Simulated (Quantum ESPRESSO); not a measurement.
## Bilayer BN: surface electronic structure

Wanted: the bands by layer, the work function or ionisation potential, and valence spectra of bilayer BN.

Program: Quantum ESPRESSO 7.5. Level of theory: DFT, PBEsol, plane waves, ultrasoft GBRV pseudopotentials, scalar-relativistic. Results are calculated unless marked as measured.

The database entry behind the starting cell differs from later determinations by our own check (about 0.3 % short, minor phase), so it need not match the best structure at ambient conditions.

## Step 1: Set-up

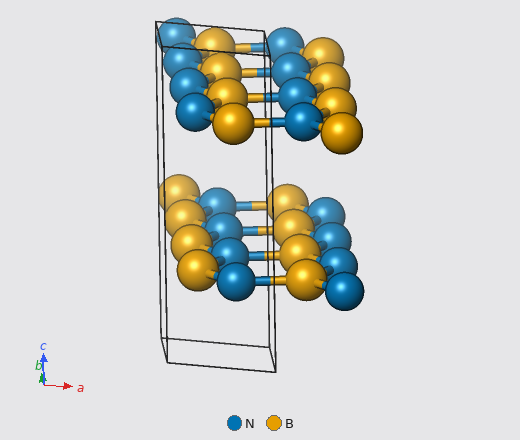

Start, viewed slightly off an axis; nitrogen blue, boron orange. 2×4×1 cells are drawn.

## Step 2: The crystal that the slab is cut from: self-consistent run

The crystal itself, as given and without relaxation, is the reference for what the surface changes.

scf.in

```
&control
  calculation = 'scf'
  prefix = 'pes'
  outdir = './tmp'
  pseudo_dir = './pp'
  tprnfor = .true.
  tstress = .true.
/
&system
  ibrav = 0
  nat = 4
  ntyp = 2
  ecutwfc = 40.0
  ecutrho = 200.0
  occupations = 'smearing'
  nbnd = 20
  smearing = 'fd'
  degauss = 0.00147
/
&electrons
  conv_thr = 2.4e-08
  mixing_beta = 0.5
  electron_maxstep = 120
/
ATOMIC_SPECIES
N 14.0070 n_pbesol_v1.2.uspp.F.UPF
B 10.8100 b_pbesol_v1.4.uspp.F.UPF
CELL_PARAMETERS angstrom
 2.498240000 0.000000000 0.000000000
 -1.249120000 2.163539305 0.000000000
 0.000000000 0.000000000 6.635700000
ATOMIC_POSITIONS crystal
N 0.666666667 0.333333333 0.250000000
N 0.333333333 0.666666667 0.750000000
B 0.666666667 0.333333333 0.750000000
B 0.333333333 0.666666667 0.250000000
K_POINTS automatic
12 12 4 0 0 0
```

Started as:

```
$ OMP_NUM_THREADS=1 mpirun -n 4 pw.x -nk 4 -in scf.in > scf.out
```

The log of the run:

```text
Program PWSCF v.7.5 starts

     This program is part of the open-source Quantum ESPRESSO suite
     for quantum simulation of materials; please cite
         "P. Giannozzi et al., J. Phys.:Condens. Matter 21 395502 (2009);
         "P. Giannozzi et al., J. Phys.:Condens. Matter 29 465901 (2017);
         "P. Giannozzi et al., J. Chem. Phys. 152 154105 (2020);
          URL
     in publications or presentations arising from this work. More details at

     Parallel version (MPI & OpenMP), running on       4 processor cores
     Number of MPI processes:                 4
     Threads/MPI process:                     1

     MPI processes distributed on     1 nodes
     130755 MiB available memory on the printing compute node when the environment starts

     Current dimensions of program PWSCF are:
     Max number of different atomic species (ntypx) = 10
     Max number of k-points (npk) =  40000
     Max angular momentum in pseudopotentials (lmaxx) =  4
     Message from routine setup:
     using ibrav=0 with symmetry is DISCOURAGED, use correct ibrav instead

     K-points division:     npool     =       4
     Subspace diagonalization in iterative solution of the eigenvalue problem:
     a serial algorithm will be used

     G-vector sticks info
     --------------------
     sticks:   dense  smooth     PW     G-vecs:    dense   smooth      PW
     Sum         313     253     85                11613     8331    1589

     Using Slab Decomposition

     bravais-lattice index     =            0
     lattice parameter (alat)  =       4.7210  a.u.
     unit-cell volume          =     242.0373 (a.u.)^3
     number of atoms/cell      =            4
     number of atomic types    =            2
     number of electrons       =        16.00
     number of Kohn-Sham states=           20
     kinetic-energy cutoff     =      40.0000  Ry
     charge density cutoff     =     200.0000  Ry
     scf convergence threshold =      2.4E-08
     mixing beta               =       0.5000
     number of iterations used =            8  plain     mixing
     Exchange-correlation= SLA  PW   PSX  PSC
                           (   1   4  10   8   0   0   0)

     celldm(1)=   4.720989  celldm(2)=   0.000000  celldm(3)=   0.000000
     celldm(4)=   0.000000  celldm(5)=   0.000000  celldm(6)=   0.000000

     crystal axes: (cart. coord. in units of alat)
               a(1) = (   1.000000   0.000000   0.000000 )
               a(2) = (  -0.500000   0.866025   0.000000 )
               a(3) = (   0.000000   0.000000   2.656150 )

     reciprocal axes: (cart. coord. in units 2 pi/alat)
               b(1) = (  1.000000  0.577350 -0.000000 )
               b(2) = (  0.000000  1.154701  0.000000 )
               b(3) = (  0.000000 -0.000000  0.376485 )

     PseudoPot. # 1 for N  read from file:
     ./pp/n_pbesol_v1.2.uspp.F.UPF
     Pseudo is Ultrasoft + core correction, Zval =  5.0
     Generated by new atomic code, or converted to UPF format
     Using radial grid of  729 points,  4 beta functions with:
                l(1) =   0
                l(2) =   0
                l(3) =   1
                l(4) =   1
     Q(r) pseudized with  8 coefficients,  rinner =    0.900   0.900   0.900

     PseudoPot. # 2 for B  read from file:
     ./pp/b_pbesol_v1.4.uspp.F.UPF
     Pseudo is Ultrasoft + core correction, Zval =  3.0
     Generated by new atomic code, or converted to UPF format
     Using radial grid of  781 points,  4 beta functions with:
                l(1) =   0
                l(2) =   0
                l(3) =   1
                l(4) =   1
     Q(r) pseudized with  8 coefficients,  rinner =    1.100   1.100   1.100

     atomic species   valence    mass     pseudopotential
     N                 5.00    14.00700     N ( 1.00)
     B                 3.00    10.81000     B ( 1.00)

     24 Sym. Ops., with inversion, found (12 have fractional translation)

   Cartesian axes

     site n.     atom                  positions (alat units)
         1        N      tau(   1) = (   0.5000000   0.2886751   0.6640375  )
         2        N      tau(   2) = (  -0.0000000   0.5773503   1.9921124  )
         3        B      tau(   3) = (   0.5000000   0.2886751   1.9921124  )
         4        B      tau(   4) = (  -0.0000000   0.5773503   0.6640375  )

     number of k points=    57  Fermi-Dirac smearing, width (Ry)=  0.0015
                       cart. coord. in units 2pi/alat
        k(    1) = (   0.0000000   0.0000000   0.0000000), wk =   0.0034722
        k(    2) = (   0.0000000   0.0000000   0.0941212), wk =   0.0069444
        k(    3) = (   0.0000000   0.0000000  -0.1882424), wk =   0.0034722
        k(    4) = (   0.0000000   0.0962250   0.0000000), wk =   0.0208333
        k(    5) = (   0.0000000   0.0962250   0.0941212), wk =   0.0416667
        k(    6) = (   0.0000000   0.0962250  -0.1882424), wk =   0.0208333
        k(    7) = (   0.0000000   0.1924501   0.0000000), wk =   0.0208333
        k(    8) = (   0.0000000   0.1924501   0.0941212), wk =   0.0416667
        k(    9) = (   0.0000000   0.1924501  -0.1882424), wk =   0.0208333
        k(   10) = (   0.0000000   0.2886751   0.0000000), wk =   0.0208333
        k(   11) = (   0.0000000   0.2886751   0.0941212), wk =   0.0416667
        k(   12) = (   0.0000000   0.2886751  -0.1882424), wk =   0.0208333
        k(   13) = (   0.0000000   0.3849002   0.0000000), wk =   0.0208333
        k(   14) = (   0.0000000   0.3849002   0.0941212), wk =   0.0416667
        k(   15) = (   0.0000000   0.3849002  -0.1882424), wk =   0.0208333
        k(   16) = (   0.0000000   0.4811252   0.0000000), wk =   0.0208333
[...]
k(   50) = (   0.2500000   0.4330127   0.0941212), wk =   0.0416667
        k(   51) = (   0.2500000   0.4330127  -0.1882424), wk =   0.0208333
        k(   52) = (   0.2500000   0.5292377   0.0000000), wk =   0.0416667
        k(   53) = (   0.2500000   0.5292377   0.0941212), wk =   0.0833333
        k(   54) = (   0.2500000   0.5292377  -0.1882424), wk =   0.0416667
        k(   55) = (   0.3333333   0.5773503   0.0000000), wk =   0.0069444
        k(   56) = (   0.3333333   0.5773503   0.0941212), wk =   0.0138889
        k(   57) = (   0.3333333   0.5773503  -0.1882424), wk =   0.0069444

     Dense  grid:    11613 G-vectors     FFT dimensions: (  24,  24,  60)

     Smooth grid:     8331 G-vectors     FFT dimensions: (  20,  20,  54)

     Estimated max dynamical RAM per process >      16.02 MB

     Estimated total dynamical RAM >      55.56 MB

     Initial potential from superposition of free atoms

[...]
-13.0516 -12.8361  -1.3627   0.1582   3.4063   3.4063   3.4328   3.4328
    10.4836  14.0163  16.2908  16.2908  16.3802  16.3802  17.3018  17.7491
    19.7670  20.8516  27.9203  29.7671

          k = 0.0000 0.0000-0.1882 (  1046 PWs)   bands (ev):

   -12.9464 -12.9464  -0.6641  -0.6641   3.4195   3.4195   3.4195   3.4195
    12.1849  12.1849  16.3350  16.3350  16.3350  16.3350  17.5847  17.5847
    20.1777  20.1777  29.5054  29.5054

          k = 0.0000 0.0962 0.0000 (  1035 PWs)   bands (ev):

   -12.9565 -12.6563  -1.4389   0.7253   2.8401   2.8729   3.1358   3.1777
    10.0142  14.8363  16.1106  16.3092  16.8737  16.9973  17.2915  17.5412
    20.0958  21.0565  27.0640  30.0894

          k = 0.0000 0.0962 0.0941 (  1040 PWs)   bands (ev):

   -12.9149 -12.7028  -1.1764   0.3306   2.8465   2.8713   3.1419   3.1715
    10.7130  14.0685  16.1599  16.2941  16.8913  16.9787  17.3293  17.5071
    20.1507  20.7372  28.0146  30.0089

          k = 0.0000 0.0962-0.1882 (  1036 PWs)   bands (ev):

   -12.8114 -12.8114  -0.4843  -0.4843   2.8607   2.8607   3.1567   3.1567
    12.3606  12.3606  16.2360  16.2360  16.9346  16.9346  17.4195  17.4195
    20.3445  20.3445  29.4672  29.4672

          k = 0.0000 0.1925 0.0000 (  1036 PWs)   bands (ev):

   -12.5518 -12.2661  -0.8793   1.2233   1.4156   1.4560   2.4929   2.5430
    10.6655  14.4667  15.7075  15.8984  16.2080  18.5034  18.6214  18.6455
    20.4273  21.2436  27.5265  27.9394

          k = 0.0000 0.1925 0.0941 (  1033 PWs)   bands (ev):

   -12.5121 -12.3102  -0.6259   0.8248   1.4278   1.4722   2.5001   2.5356
    11.3031  14.0080  15.7705  15.9377  16.2996  17.8420  18.5199  18.6033
    20.7417  21.1966  27.3216  28.5703

          k = 0.0000 0.1925-0.1882 (  1030 PWs)   bands (ev):

[...]
21.0440  21.0440  27.8644  27.8645

          k = 0.0000 0.2887 0.0000 (  1034 PWs)   bands (ev):

[...]
20.9188  22.6867  25.7147  27.0329

          k = 0.0000 0.2887 0.0941 (  1022 PWs)   bands (ev):

[...]
21.2335  22.5407  25.4990  26.6297

          k = 0.0000 0.2887-0.1882 (  1022 PWs)   bands (ev):

[...]
22.0769  22.0769  25.8045  25.8045

          k = 0.0000 0.3849 0.0000 (  1040 PWs)   bands (ev):

[...]
23.4937  24.1318  24.2945  25.8205

          k = 0.0000 0.3849 0.0941 (  1033 PWs)   bands (ev):

[...]
23.4664  23.5723  24.3346  25.2333

          k = 0.0000 0.3849-0.1882 (  1036 PWs)   bands (ev):

[...]
23.4120  23.4120  24.5840  24.5840

          k = 0.0000 0.4811 0.0000 (  1034 PWs)   bands (ev):

[...]
25.1816  25.5754  25.7791  25.8020

          k = 0.0000 0.4811 0.0941 (  1041 PWs)   bands (ev):

[...]
k = 0.0000 0.4811-0.1882 (  1040 PWs)   bands (ev):

[...]
k = 0.0000-0.5774 0.0000 (  1040 PWs)   bands (ev):

[...]
k = 0.0000-0.5774 0.0941 (  1042 PWs)   bands (ev):

[...]
k = 0.0000-0.5774-0.1882 (  1040 PWs)   bands (ev):

[...]
k = 0.0833 0.1443 0.0000 (  1041 PWs)   bands (ev):

[...]
k = 0.0833 0.1443 0.0941 (  1031 PWs)   bands (ev):

[...]
k = 0.0833 0.1443-0.1882 (  1026 PWs)   bands (ev):

[...]
k = 0.0833 0.2406 0.0000 (  1039 PWs)   bands (ev):

[...]
k = 0.0833 0.2406 0.0941 (  1028 PWs)   bands (ev):

[...]
k = 0.0833 0.2406-0.1882 (  1028 PWs)   bands (ev):

[...]
k = 0.0833 0.3368-0.1882 (  1030 PWs)   bands (ev):

[...]
k = 0.0833 0.4330-0.1882 (  1038 PWs)   bands (ev):

[...]
k = 0.0833 0.5292-0.1882 (  1034 PWs)   bands (ev):

[...]
k = 0.1667 0.2887-0.1882 (  1030 PWs)   bands (ev):

[...]
k = 0.1667 0.3849-0.1882 (  1032 PWs)   bands (ev):

[...]
k = 0.1667 0.4811-0.1882 (  1036 PWs)   bands (ev):

[...]
k = 0.1667 0.5774 0.0000 (  1032 PWs)   bands (ev):

[...]
k = 0.1667 0.5774 0.0941 (  1030 PWs)   bands (ev):

[...]
k = 0.1667 0.5774-0.1882 (  1038 PWs)   bands (ev):

[...]
k = 0.2500 0.4330 0.0000 (  1023 PWs)   bands (ev):

[...]
k = 0.2500 0.4330 0.0941 (  1031 PWs)   bands (ev):

[...]
22.2769  23.1179  24.7579  26.0520

          k = 0.2500 0.4330-0.1882 (  1046 PWs)   bands (ev):

[...]
22.2585  22.2585  25.4754  25.4755

          k = 0.2500 0.5292 0.0000 (  1028 PWs)   bands (ev):

[...]
22.7050  24.4149  24.7762  25.4086

          k = 0.2500 0.5292 0.0941 (  1035 PWs)   bands (ev):

[...]
22.8051  23.6349  24.4885  24.9856

          k = 0.2500 0.5292-0.1882 (  1030 PWs)   bands (ev):

    -9.4054  -9.4054  -3.4611  -3.4611  -1.7751  -1.7751   4.3663   4.3663
     9.5357   9.5357  16.7797  16.7797  18.1097  18.1097  21.0602  21.0602
    22.7879  22.7879  24.6997  24.6997

          k = 0.3333 0.5774 0.0000 (  1011 PWs)   bands (ev):

    -9.2043  -9.2043  -3.3641  -3.1983  -2.4245  -2.4245   4.6153   4.6153
     9.5392   9.5392  15.2307  17.8656  17.8656  18.5673  21.2160  22.5077
    22.9663  22.9663  24.4915  24.4915

          k = 0.3333 0.5774 0.0941 (  1035 PWs)   bands (ev):

    -9.2041  -9.2041  -3.3405  -3.2233  -2.4282  -2.4282   4.6570   4.6570
     9.4250   9.4250  15.5550  17.7461  18.1978  18.1978  21.6962  22.4392
    22.8837  22.8837  24.0669  24.0669

          k = 0.3333 0.5774-0.1882 (  1026 PWs)   bands (ev):

    -9.2040  -9.2040  -3.2824  -3.2824  -2.4319  -2.4319   4.7001   4.7001
     9.3125   9.3125  16.4700  16.4700  18.5744  18.5744  22.2014  22.2014
    22.7131  22.7131  23.7164  23.7165

     the Fermi energy is     8.4978 ev

!    total energy              =     -53.28714088 Ry
     estimated scf accuracy    <          3.1E-10 Ry
     smearing contrib. (-TS)   =      -0.00000000 Ry
     internal energy E=F+TS    =     -53.28714088 Ry

     The total energy is F=E-TS. E is the sum of the following terms:
     one-electron contribution =     -16.09097907 Ry
     hartree contribution      =      16.33059932 Ry
     xc contribution           =     -16.78249481 Ry
     ewald contribution        =     -36.74426632 Ry

     convergence has been achieved in   8 iterations

     Forces acting on atoms (cartesian axes, Ry/au):

     atom    1 type  1   force =     0.00000000    0.00000000    0.00000000
     atom    2 type  1   force =    -0.00000000   -0.00000000    0.00000000
     atom    3 type  2   force =    -0.00000000    0.00000000    0.00000000
     atom    4 type  2   force =     0.00000000   -0.00000000    0.00000000

     Total force =     0.000000     Total SCF correction =     0.000000

     Computing stress (Cartesian axis) and pressure

          total   stress  (Ry/bohr**3)                   (kbar)     P=       25.47
   0.00022874  -0.00000000   0.00000000           33.65       -0.00        0.00
  -0.00000000   0.00022874   0.00000000           -0.00       33.65        0.00
   0.00000000   0.00000000   0.00006203            0.00        0.00        9.12

     XML data file, charge density, pseudopotentials, collected wavefunctions

     Called by init_run:

     Called by electrons:

     Called by c_bands:

     Called by *egterg:

     Called by h_psi:
                                        0.00s GPU  (     432 calls)

     General routines

     Parallel routines

=------------------------------------------------------------------------------=
   JOB DONE.
=------------------------------------------------------------------------------=
```

Elapsed: 9.7 s, on 4 MPI ranks of Intel Xeon at 2.50GHz (Skylake/Cascade Lake), shared host; 33 s of CPU time.

Numbers from this step:

```
free energy       : -725.0085 eV
Fermi energy      : 8.498 eV
pressure          : 2.547 GPa
gap on the k-mesh : 4.192 eV
```

At this level the gap is 4.19 eV on the k-mesh of the self-consistent run, which can miss the band edges.

(Continued in part 2 of 6.)

[Logs are printed without paths, hosts, clocks, repeated set-up lines and the standing remarks that a program may print on its own settings, such as how far it seeks lower states.]

[Hosts, paths, dates, database ids (printed as entryN), source tags and the programs' standing remarks are cut or masked in the printed files.]

[Maps of the electrostatic potential energy from the unnamed code leave out the sawtooth potential of an applied field or a dipole correction, so their vacuum need not be flat; work functions include it.]
